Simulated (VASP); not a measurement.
# A VASP study of Sr2NiWO6 (r2SCAN): structure first, properties next, part 5 of 7

Aim: relax Sr2NiWO6, then compute properties on the relaxed cell. The start is a cell from a database of measured crystal structures.

VASP 6.6.1, plane waves and PAW; the level of theory is named at each step.

Still holding for the runs below: The cell holds one magnetic atom, so no antiferromagnetic order fits into it. Experiment finds antiferromagnetic order in this phase (below 56 K, arxiv:2303.14370), so this ferromagnetic run describes another state. The valence top and the conduction bottom belong to opposite spins.

So far, gap on the k-mesh (eV): step 3 (relaxing cell and atoms (r2SCAN)) 2.18; step 6 (density of states (r2SCAN)) 2.21.

### Step 7. Volume scan with r2SCAN

Level of this step: r2SCAN, spin-polarised from a ferromagnetic start; plane waves and PAW (Sr_sv, Ni, W, O) (VASP).

An equation of state needs energies on both sides of the minimum, all on one mesh and cutoff.

Contents of INCAR:

```
SYSTEM = Sr2NiWO6
PREC = Accurate
ENCUT = 520
EDIFF = 1E-06
NELM = 100
ISMEAR = 0
SIGMA = 0.05
LREAL = .FALSE.
ALGO = Normal
METAGGA = R2SCAN
LASPH = .TRUE.
NBANDS = 53
ISPIN = 2
MAGMOM = -0.002 -0.002 1.685 0.064 0.046 0.046 0.046 0.046 0.045 0.045
LMAXMIX = 4
LORBIT = 11
LWAVE = .FALSE.
LCHARG = .FALSE.
KPAR = 8
ISIF = 2
```

Contents of POSCAR:

```
Sr2NiWO6
1.0
   -2.7183869936      2.7183895107      3.8931573327
    2.7183869936     -2.7183895107      3.8931573327
    2.7183895107      2.7183869936     -3.8931573327
Sr Ni W O
2 1 1 6
Direct
    0.7500000000      0.2500000000      0.5000000000
    0.2500000000      0.7500000000      0.5000000000
    0.0000000000      0.0000000000      0.0000000000
    0.5000000000      0.5000000000      0.0000000000
    0.2241369928      0.2914338586      0.5155708514
    0.2914338586      0.7758630072      0.0672968658
    0.7758630072      0.7085661414      0.4844291486
    0.7085661414      0.2241369928      0.9327031342
    0.2580131857      0.2580131857      0.0000000000
    0.7419868143      0.7419868143      0.0000000000
```

Contents of KPOINTS:

```
Automatic mesh
0
Gamma
6 6 6
0 0 0
```

Potentials, in the order of the species: Sr_sv, Ni, W and O (PBE family, release 64).

On the command line:

```sh
> mpirun -np 8 vasp_std
```

The program printed:

```text
[... set-up lines as in an earlier step ...]
 entering main loop
       N       E                     dE             d eps       ncg     rms          rms(c)
DAV:   1     0.574029126590E+03    0.57403E+03   -0.35540E+04  7632   0.144E+03
DAV:   2    -0.110785812370E+03   -0.68481E+03   -0.63364E+03  8293   0.399E+02
DAV:   3    -0.185627078355E+03   -0.74841E+02   -0.72522E+02  9460   0.139E+02
DAV:   4    -0.189864968308E+03   -0.42379E+01   -0.41969E+01 12456   0.262E+01
DAV:   5    -0.189983482542E+03   -0.11851E+00   -0.11814E+00 10819   0.376E+00    0.689E+01
DAV:   6    -0.156542946373E+03    0.33441E+02   -0.10468E+02 10954   0.675E+01    0.401E+01
DAV:   7    -0.154703985411E+03    0.18390E+01   -0.20219E+01  9942   0.801E+01    0.231E+01
DAV:   8    -0.155284585231E+03   -0.58060E+00   -0.51849E+00 11271   0.130E+01    0.145E+01
DAV:   9    -0.155312004787E+03   -0.27420E-01   -0.42941E-01 11255   0.500E+00    0.334E+00
DAV:  10    -0.155311783088E+03    0.22170E-03   -0.10721E-01 10780   0.363E+00    0.107E+00
DAV:  11    -0.155314965351E+03   -0.31823E-02   -0.17094E-02 11031   0.126E+00    0.496E-01
DAV:  12    -0.155315246777E+03   -0.28143E-03   -0.23007E-03 10419   0.284E-01    0.274E-01
DAV:  13    -0.155315358925E+03   -0.11215E-03   -0.51533E-04 11156   0.221E-01    0.974E-02
DAV:  14    -0.155315401655E+03   -0.42730E-04   -0.92806E-05 10348   0.642E-02    0.337E-02
DAV:  15    -0.155315403151E+03   -0.14955E-05   -0.62829E-06  9676   0.249E-02    0.951E-03
DAV:  16    -0.155315401898E+03    0.12532E-05   -0.16630E-06  6459   0.138E-02    0.538E-03
DAV:  17    -0.155315402053E+03   -0.15511E-06   -0.74627E-07  4856   0.562E-03
   1 F= -.15531540E+03 E0= -.15531540E+03  d E =-.265842E-11  mag=     2.0000
```

It took 5.1 min on 8 MPI ranks of Intel Xeon Platinum 8259CL at 2.50GHz (Skylake/Cascade Lake), shared host; peak memory 4.7 GiB; 41 min of CPU time.

Parts of OUTCAR (step 7):

```text
   k-points           NKPTS =     36   k-points in BZ     NKDIM =     36   number of bands    NBANDS=     53

   ENCUT  =  520.0 eV  38.22 Ry    6.18 a.u.  10.17 10.17 10.17*2*pi/ulx,y,z

   NELECT =      72.0000    total number of electrons

 E-fermi :   4.7623

 spin component 1
 k-point     1 :       0.0000    0.0000    0.0000
  band No.  band energies     occupation
    ...
     33       2.7603      1.00000
     34       2.8314      1.00000
     35       3.2603      1.00000
     36       3.2603      1.00000
     37       3.2621      1.00000
     38       7.3622      0.00000
     39       7.3622      0.00000
     40       7.4881      0.00000
     41       9.4602      0.00000
     42      10.1499      0.00000
    ...

 k-point     2 :       0.1667    0.0000   -0.0000
  band No.  band energies     occupation
    ...
     33       2.8982      1.00000
     34       3.1097      1.00000
     35       3.1616      1.00000
     36       3.5750      1.00000
     37       3.6566      1.00000
     38       7.3794      0.00000
     39       7.4084      0.00000
     40       7.5154      0.00000
     41       9.8111      0.00000
     42      10.4590      0.00000
    ...

  Total        9.8361937      9.8361937     10.0522613      0.0000245      0.0000000      0.0000000
  in kB      136.9470687    136.9470687    139.9553278      0.0003416      0.0000000      0.0000000
  external PRESSURE =     137.9498217 kB  Pullay stress =       0.0000000 kB

 POSITION                                       TOTAL-FORCE (eV/Angst)
 -----------------------------------------------------------------------------------
      0.00000      2.71839      1.94658        -0.000000     -0.000000      0.000000
      2.71839     -0.00000      1.94658        -0.000000     -0.000000      0.000000
      0.00000      0.00000      0.00000        -0.000000     -0.000000      0.000000
      0.00000      0.00000      3.89316        -0.000000     -0.000000      0.000000
      1.58446      1.21858      0.00000        -0.598115     -0.739819     -0.000000
      1.49980     -1.13393      3.89316         0.739819     -0.598115      0.000000
      1.13393      1.49980      3.89316         0.598115      0.739819      0.000000
      1.21858      3.85232      0.00000        -0.739819      0.598115      0.000000
      0.00000      0.00000      2.00897        -0.000000     -0.000000     -0.960053
      0.00000      0.00000      5.77734        -0.000000     -0.000000      0.960053
 -----------------------------------------------------------------------------------
    total drift:                                0.000000      0.000000      0.000000

  FREE ENERGIE OF THE ION-ELECTRON SYSTEM (eV)
  ---------------------------------------------------
  free  energy   TOTEN  =      -155.3154020528 eV

  energy  without entropy=     -155.3154020528  energy(sigma->0) =     -155.31540205

 magnetization (x)
# of ion       s       p       d       tot
------------------------------------------
    1       -0.000  -0.000  -0.002  -0.002
    2       -0.000  -0.000  -0.002  -0.002
    3        0.005   0.003   1.662   1.671
    4        0.013   0.026   0.027   0.067
    5        0.007   0.041   0.000   0.048
    6        0.007   0.041   0.000   0.048
    7        0.007   0.041   0.000   0.048
    8        0.007   0.041   0.000   0.048
    9        0.007   0.040   0.000   0.047
   10        0.007   0.040   0.000   0.047
--------------------------------------------------
tot          0.059   0.275   1.687   2.020

[... 2 parts as in an earlier step ...]

[... 18 further parts left out ...]
```

The scan keeps the cell's shape and the fractional positions fixed.

Numbers from this step:

- bands: 53
- irreducible k points: 36
- free energy (TOTEN): -155.3154 eV
- Fermi energy: 4.762 eV
- pressure: 13.79 GPa
- valence top at k: 0.5, 0, 0
- conduction bottom at k: 0.5, 0.5, 0.5
- least direct gap at k: 0.5, 0.5, 0.5
- gap on the k-mesh: 2.132 eV
- least direct gap on the k-mesh: 2.38 eV

Force by atom:

| atom | x (eV/Å) | y (eV/Å) | z (eV/Å) | size |
| --- | --- | --- | --- | --- |
| Sr1 | 0.000 | 0.000 | 0.000 | 0.000 |
| Sr2 | 0.000 | 0.000 | 0.000 | 0.000 |
| Ni3 | 0.000 | 0.000 | 0.000 | 0.000 |
| W4 | 0.000 | 0.000 | 0.000 | 0.000 |
| O5 | -0.598 | -0.740 | 0.000 | 0.951 |
| O6 | 0.740 | -0.598 | 0.000 | 0.951 |
| O7 | 0.598 | 0.740 | 0.000 | 0.951 |
| O8 | -0.740 | 0.598 | 0.000 | 0.951 |
| O9 | 0.000 | 0.000 | -0.960 | 0.960 |
| O10 | 0.000 | 0.000 | 0.960 | 0.960 |

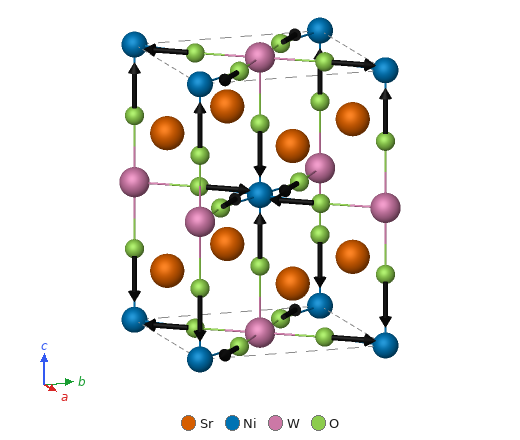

Force as arrows, the longest 0.960 eV/Å. Some periodic images of atoms are drawn too.

The pressure here is 13.79 GPa.

### Step 8. Volume scan with r2SCAN (run 2)

INCAR is that of step 7.

Changes to POSCAR since step 7:

```diff
@@ -2,5 +2,5 @@
 1.0
-   -2.7183869936      2.7183895107      3.8931573327
-    2.7183869936     -2.7183895107      3.8931573327
-    2.7183895107      2.7183869936     -3.8931573327
+   -2.7375311947      2.7375337295      3.9205748370
+    2.7375311947     -2.7375337295      3.9205748370
+    2.7375337295      2.7375311947     -3.9205748370
 Sr Ni W O
```

KPOINTS is that of step 7.

On the command line:

```sh
> mpirun -np 8 vasp_std
```

The program printed:

```text
[... set-up lines as in an earlier step ...]
 entering main loop
       N       E                     dE             d eps       ncg     rms          rms(c)
DAV:   1     0.569055524116E+03    0.56906E+03   -0.35460E+04  7632   0.143E+03
DAV:   2    -0.110623897094E+03   -0.67968E+03   -0.62925E+03  8248   0.397E+02
DAV:   3    -0.186255838885E+03   -0.75632E+02   -0.73288E+02  9598   0.138E+02
DAV:   4    -0.190177274399E+03   -0.39214E+01   -0.38802E+01 12304   0.262E+01
DAV:   5    -0.190301929179E+03   -0.12465E+00   -0.12432E+00 10904   0.385E+00    0.661E+01
DAV:   6    -0.156679546708E+03    0.33622E+02   -0.10535E+02 10922   0.670E+01    0.389E+01
DAV:   7    -0.154858547989E+03    0.18210E+01   -0.19998E+01  9991   0.772E+01    0.223E+01
DAV:   8    -0.155462604012E+03   -0.60406E+00   -0.49093E+00 11288   0.125E+01    0.140E+01
DAV:   9    -0.155483336463E+03   -0.20732E-01   -0.42836E-01 11310   0.532E+00    0.321E+00
DAV:  10    -0.155486763777E+03   -0.34273E-02   -0.11161E-01 10938   0.358E+00    0.106E+00
DAV:  11    -0.155489481334E+03   -0.27176E-02   -0.16816E-02 11303   0.128E+00    0.470E-01
DAV:  12    -0.155489785581E+03   -0.30425E-03   -0.24376E-03 10190   0.285E-01    0.266E-01
DAV:  13    -0.155489885092E+03   -0.99511E-04   -0.50837E-04 11108   0.220E-01    0.919E-02
DAV:  14    -0.155489928629E+03   -0.43536E-04   -0.10071E-04 10391   0.647E-02    0.359E-02
DAV:  15    -0.155489931533E+03   -0.29040E-05   -0.64701E-06  9676   0.244E-02    0.976E-03
DAV:  16    -0.155489929598E+03    0.19342E-05   -0.22010E-06  7089   0.165E-02    0.577E-03
DAV:  17    -0.155489930008E+03   -0.40930E-06   -0.76322E-07  4851   0.552E-03
   1 F= -.15548993E+03 E0= -.15548993E+03  d E =-.662852E-16  mag=     2.0000
```

Wall time 5 min (8 MPI ranks); peak memory 4.6 GiB; 39 min of CPU time.

Parts of OUTCAR (step 8):

```text
   ENCUT  =  520.0 eV  38.22 Ry    6.18 a.u.  10.24 10.24 10.24*2*pi/ulx,y,z

   NELECT =      72.0000    total number of electrons

 E-fermi :   4.5353

 spin component 1
 k-point     1 :       0.0000    0.0000    0.0000
  band No.  band energies     occupation
    ...
     33       2.5943      1.00000
     34       2.5943      1.00000
     35       3.0488      1.00000
     36       3.0904      1.00000
     37       3.0904      1.00000
     38       7.0764      0.00000
     39       7.0764      0.00000
     40       7.1966      0.00000
     41       9.2725      0.00000
     42       9.8990      0.00000
    ...

 k-point     2 :       0.1667    0.0000    0.0000
  band No.  band energies     occupation
    ...
     33       2.7303      1.00000
     34       2.9375      1.00000
     35       2.9891      1.00000
     36       3.3262      1.00000
     37       3.4084      1.00000
     38       7.0931      0.00000
     39       7.1227      0.00000
     40       7.2244      0.00000
     41       9.6132      0.00000
     42      10.2166      0.00000
    ...

  Total        6.3193290      6.3193290      6.4404633      0.0000251     -0.0000000     -0.0000000
  in kB       86.1495970     86.1495970     87.8009872      0.0003425     -0.0000000     -0.0000000
  external PRESSURE =      86.7000604 kB  Pullay stress =       0.0000000 kB

 POSITION                                       TOTAL-FORCE (eV/Angst)
 -----------------------------------------------------------------------------------
      0.00000      2.73753      1.96029        -0.000000      0.000000     -0.000000
      2.73753     -0.00000      1.96029        -0.000000      0.000000      0.000000
      0.00000      0.00000      0.00000        -0.000000      0.000000     -0.000000
      0.00000      0.00000      3.92057        -0.000000      0.000000      0.000000
      1.59562      1.22716      0.00000        -0.381066     -0.472043      0.000000
      1.51037     -1.14191      3.92057         0.472043     -0.381066     -0.000000
      1.14191      1.51037      3.92057         0.381066      0.472043     -0.000000
      1.22717      3.87945      0.00000        -0.472043      0.381066      0.000000
      0.00000      0.00000      2.02312        -0.000000      0.000000     -0.613478
      0.00000      0.00000      5.81803        -0.000000      0.000000      0.613478
 -----------------------------------------------------------------------------------
    total drift:                                0.000000      0.000000      0.000000

  FREE ENERGIE OF THE ION-ELECTRON SYSTEM (eV)
  ---------------------------------------------------
  free  energy   TOTEN  =      -155.4899300077 eV

  energy  without entropy=     -155.4899300077  energy(sigma->0) =     -155.48993001

 magnetization (x)
# of ion       s       p       d       tot
------------------------------------------
    1       -0.000  -0.000  -0.002  -0.002
    2       -0.000  -0.000  -0.002  -0.002
    3        0.005   0.003   1.667   1.676
    4        0.013   0.025   0.027   0.066
    5        0.007   0.041   0.000   0.047
    6        0.007   0.041   0.000   0.047
    7        0.007   0.041   0.000   0.047
    8        0.007   0.041   0.000   0.047
    9        0.007   0.040   0.000   0.046
   10        0.007   0.040   0.000   0.046
--------------------------------------------------
tot          0.058   0.270   1.692   2.019

[... 3 parts as in an earlier step ...]

[... 18 further parts left out ...]
```

This step gave:

- free energy (TOTEN): -155.4899 eV
- Fermi energy: 4.535 eV
- pressure: 8.670 GPa
- gap on the k-mesh: 2.151 eV
- least direct gap on the k-mesh: 2.359 eV

Force by atom:

| atom | x (eV/Å) | y (eV/Å) | z (eV/Å) | size |
| --- | --- | --- | --- | --- |
| Sr1 | 0.000 | 0.000 | 0.000 | 0.000 |
| Sr2 | 0.000 | 0.000 | 0.000 | 0.000 |
| Ni3 | 0.000 | 0.000 | 0.000 | 0.000 |
| W4 | 0.000 | 0.000 | 0.000 | 0.000 |
| O5 | -0.381 | -0.472 | 0.000 | 0.607 |
| O6 | 0.472 | -0.381 | 0.000 | 0.607 |
| O7 | 0.381 | 0.472 | 0.000 | 0.607 |
| O8 | -0.472 | 0.381 | 0.000 | 0.607 |
| O9 | 0.000 | 0.000 | -0.613 | 0.613 |
| O10 | 0.000 | 0.000 | 0.613 | 0.613 |

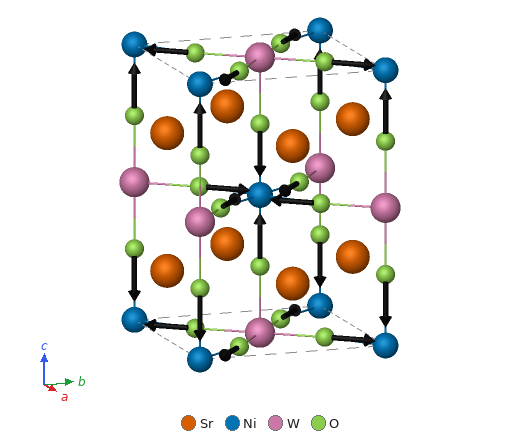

Force as arrows, the longest 0.613 eV/Å. Some periodic images of atoms are drawn too.

The pressure falls from 13.79 to 8.67 GPa.

### Step 9. Volume scan with r2SCAN (run 3)

INCAR is that of step 8.

Changes to POSCAR since step 8:

```diff
@@ -2,5 +2,5 @@
 1.0
-   -2.7375311947      2.7375337295      3.9205748370
-    2.7375311947     -2.7375337295      3.9205748370
-    2.7375337295      2.7375311947     -3.9205748370
+   -2.7564113168      2.7564138691      3.9476141386
+    2.7564113168     -2.7564138691      3.9476141386
+    2.7564138691      2.7564113168     -3.9476141386
 Sr Ni W O
```

KPOINTS is that of step 8.

On the command line:

```sh
> mpirun -np 8 vasp_std
```

The program printed:

```text
[... set-up lines as in an earlier step ...]
 entering main loop
       N       E                     dE             d eps       ncg     rms          rms(c)
DAV:   1     0.569367617128E+03    0.56937E+03   -0.35354E+04  7632   0.143E+03
DAV:   2    -0.109242232979E+03   -0.67861E+03   -0.62716E+03  8208   0.396E+02
DAV:   3    -0.186477847145E+03   -0.77236E+02   -0.74814E+02  9612   0.139E+02
DAV:   4    -0.190426306200E+03   -0.39485E+01   -0.39049E+01 12187   0.264E+01
[...]
DAV:  15    -0.155590100135E+03   -0.46057E-05   -0.75707E-06  9868   0.254E-02    0.102E-02
DAV:  16    -0.155590098258E+03    0.18771E-05   -0.26412E-06  7554   0.185E-02    0.595E-03
DAV:  17    -0.155590098520E+03   -0.26160E-06   -0.78090E-07  4821   0.563E-03
   1 F= -.15559010E+03 E0= -.15559010E+03  d E =-.711660E-24  mag=     2.0000
```

It took 5.6 min on 8 MPI ranks; peak memory 4.7 GiB.

OUTCAR, selected parts (step 9):

```text
  Total        3.0424427      3.0424427      3.0725380      0.0000130      0.0000000      0.0000000
  in kB       40.6302831     40.6302831     41.0321908      0.0001737      0.0000000      0.0000000
  external PRESSURE =      40.7642523 kB  Pullay stress =       0.0000000 kB

 POSITION                                       TOTAL-FORCE (eV/Angst)
 -----------------------------------------------------------------------------------
      0.00000      2.75641      1.97381        -0.000000     -0.000000      0.000000
      2.75641     -0.00000      1.97381        -0.000000     -0.000000     -0.000000
      0.00000      0.00000      0.00000        -0.000000     -0.000000     -0.000000
      0.00000      0.00000      3.94761        -0.000000     -0.000000     -0.000000
      1.60662      1.23563      0.00000        -0.180733     -0.225321      0.000000
      1.52078     -1.14979      3.94761         0.225321     -0.180733     -0.000000
      1.14979      1.52078      3.94761         0.180733      0.225321     -0.000000
      1.23563      3.90620      0.00000        -0.225321      0.180733      0.000000
      0.00000      0.00000      2.03707        -0.000000     -0.000000     -0.293639
      0.00000      0.00000      5.85816        -0.000000     -0.000000      0.293639
 -----------------------------------------------------------------------------------
    total drift:                                0.000000      0.000000      0.000000

  FREE ENERGIE OF THE ION-ELECTRON SYSTEM (eV)
  ---------------------------------------------------
  free  energy   TOTEN  =      -155.5900985196 eV

  energy  without entropy=     -155.5900985196  energy(sigma->0) =     -155.59009852

 magnetization (x)
# of ion       s       p       d       tot
------------------------------------------
    1       -0.000  -0.000  -0.001  -0.002
    2       -0.000  -0.000  -0.001  -0.002
    3        0.005   0.003   1.672   1.681
    4        0.012   0.025   0.028   0.065
    5        0.007   0.040   0.000   0.046
    6        0.007   0.040   0.000   0.046
    7        0.007   0.040   0.000   0.046
    8        0.007   0.040   0.000   0.046
    9        0.007   0.039   0.000   0.046
   10        0.007   0.039   0.000   0.046
--------------------------------------------------
tot          0.057   0.265   1.697   2.018

[... 1 part as in an earlier step ...]

[... 2 further parts left out ...]
[key lines of the parts left out:]
E-fermi :   4.3418
```

The pressure falls from 8.67 to 4.08 GPa.

The run ends at a pressure of 4.08 GPa, with forces up to 0.29 eV/Å.

(Part 5 of 7 ends here.)

[Lines on the potential files, build, host, timing and source positions are cut from VASP's logs without a mark.]

[Logs are printed without paths, hosts, clocks, repeated set-up lines and the standing remarks that a program may print on its own settings, such as how far it seeks lower states.]

[Hosts, paths, dates, database ids (printed as entryN), source tags and the programs' standing remarks are cut or masked in the printed files.]

[A measured line is paired with the nearest computed mode of its activity, which favours agreement.]

[In band tables of VASP the shares of atoms and orbitals are scaled to a sum of 1 inside the atoms' spheres.]
